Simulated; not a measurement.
# Bands of Pt along high-symmetry lines

A slab with the composition Pt, 14.0 Å thick, with a = 2.773 Å and b = 3.922 Å in the plane at 135.0°. The plot shows bands computed with PBE and spin–orbit coupling (a plane-wave cutoff of 420 eV and 18 × 18 × 1 k-points). Zero is the Fermi level.

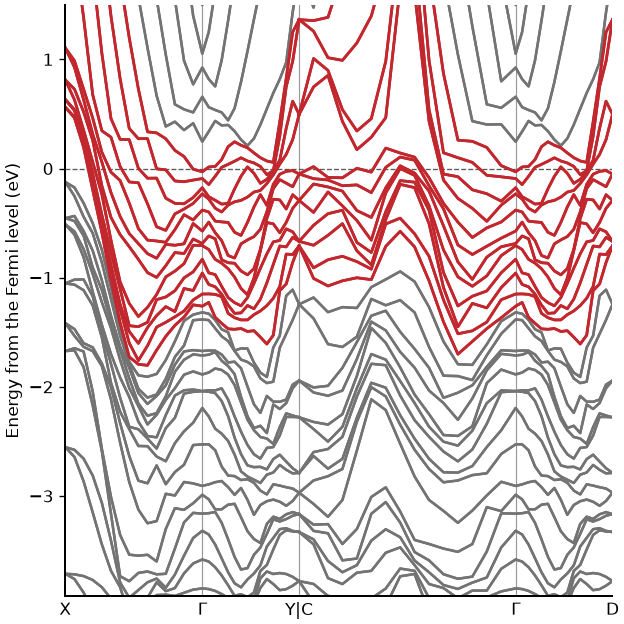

12 bands cross the Fermi level on these lines, each for both spins, so there is no gap. The lowest of them runs from −1.80 eV between Γ and X (about 40 % of the way from Γ) to 0.56 eV at X. Another, higher up, runs from −1.76 eV between Γ and X (about 47 % of the way from Γ) to 0.56 eV at X.

The run (SCF and bands, PBE, spin-orbit, Pt, 8 atoms, k-mesh 18×18×1, cutoff 420 eV) took 2.2 min on 8 threads of Intel Xeon at 2.80GHz (Skylake/Cascade Lake), shared host.
